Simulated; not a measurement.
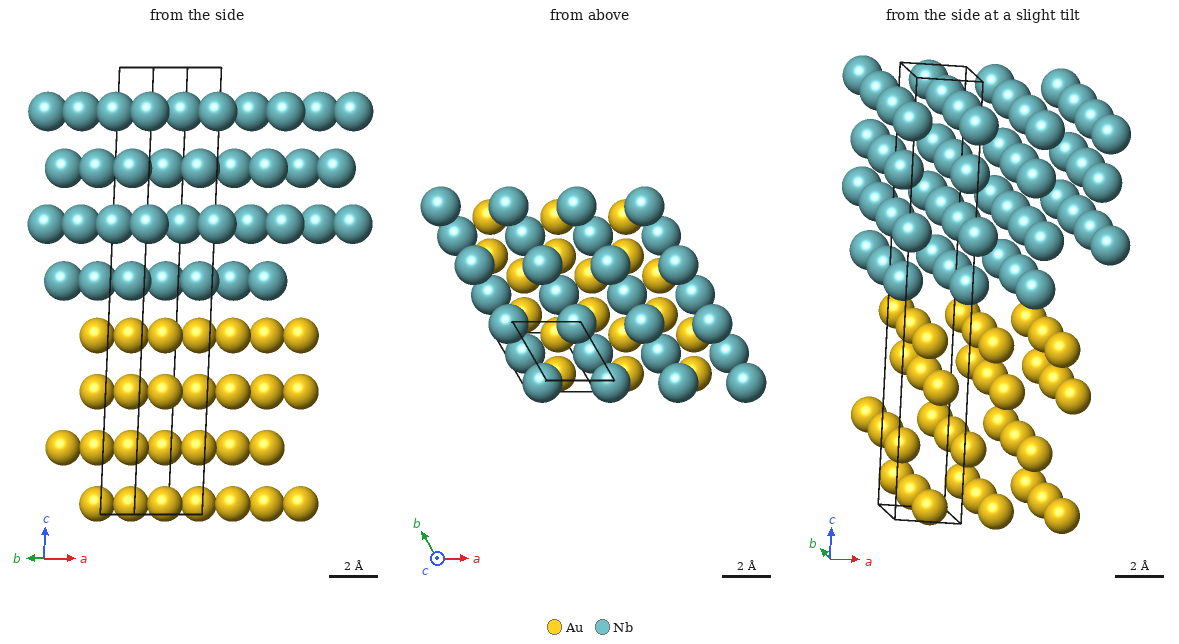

A spheres-only picture of a periodic stack of two materials, seen from the side, from above and from the side at a slight tilt; the box is the simulation cell in a reduced setting, and 3×3 cells are drawn in the plane (a layer on the cell's face shows at both ends).

> Describe the two parts of the stack.

Au (1 1 1) (Fm-3m, 4 atoms) and Nb (1 1 1) (Fm-3m, 4 atoms).

> Give the in-plane cell and the period of the stack.

The in-plane vectors are 2.89 and 2.89 Å long, those of Au, to which Nb is strained; the stack repeats after 19.0 Å.

The atoms and the stacking vector were relaxed with DFT PBEsol, scalar-relativistic, plane waves, PAW, the in-plane cell held. The two parents, named as they started, are listed structures, not always the stable forms, and thin layers can change their stacking on relaxation.

Run time: the PBEsol cell relaxation behind this (8 atoms in its input) took 3.5 min of wall time on one thread (processor not recorded). The program was a development build.
